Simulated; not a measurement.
The input:

```
crystal:
  lattice:
    - [-3.4188997386, 3.4188997386, 2.7011367221]
    - [3.4188997386, -3.4188997386, 2.7011367221]
    - [3.4188997386, 3.4188997386, -2.7011367221]
  atoms:
    - { symbol: Zr, position: [0.3483295592, 0.1516704408, 0.5] }
    - { symbol: Zr, position: [0.8483295592, 0.3483295592, 0.1966591184] }
    - { symbol: Zr, position: [0.6516704408, 0.8483295592, 0.5] }
    - { symbol: Zr, position: [0.1516704408, 0.6516704408, 0.8033408816] }
    - { symbol: Al, position: [0.25, 0.25, 0.0] }
    - { symbol: Al, position: [0.75, 0.75, 0.0] }
basis:
  ecutwfc: 420
kpoints:
  mp_grid: { grid: [6, 6, 6] }
  band_path:
    path:
      - [[0.0, 0.0, 0.0], [0.0, 0.0, 0.5], [-0.5, 0.5, 0.5], [0.0, 0.0, 0.0], [0.40604879, 0.40604879, -0.40604879]]
      - [[-0.40604879, 0.59395121, 0.40604879], [-0.5, 0.5, 0.5]]
      - [[0.0, 0.0, 0.5], [0.25, 0.25, 0.25], [0.0, 0.5, 0.0], [0.0, 0.0, 0.0]]
    npoints: 4
hamiltonian:
  xc: hse06
scf:
  occupations: { method: gaussian, width: 0.1 }
output:
  forces: true
  stress: true
  eigenvalues: true
  populations: true
  dos: { projected: true, de: 0.02 }
  bader: false
  write_density: true
  write_potential: true
  elf: true
  volumetric_format: npy
```

Command:
```bash
dft run input.yaml --threads 2 --pin off --max-ram 5120MiB --backend cpu --events-out ev --progress --plain --runs-dir out
```

Predict the main features of the density of states.

It is a metal. The density of states at the Fermi level isn't well fixed here: it changes fast, and within 0.3 eV it runs from 3.9 to 9.1 per eV and cell. By projected weight, the states within 0.3 eV of the Fermi level are Zr (80 %) and Al (20 %). The tallest peak in the window is at −0.9 eV; by projected weight it is Zr (80 %) and Al (20 %).

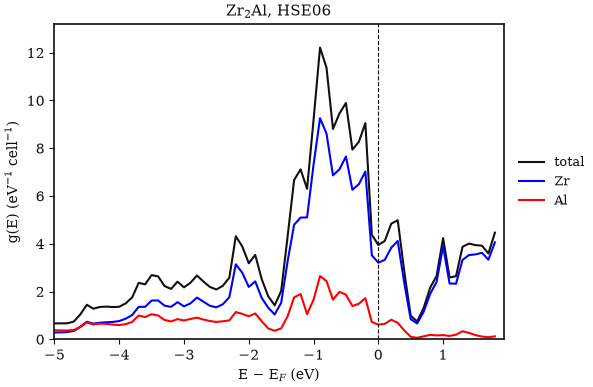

Density of states. Energies are counted from the Fermi level. The partial curves are projected on Löwdin-orthogonalised atomic shells.

Time and hardware: the HSE06 single point behind this (6 atoms in its input) took 21 min of wall time on 2 threads of Intel Xeon Platinum 8488C (Sapphire Rapids). The host was shared, and the program was a development build.
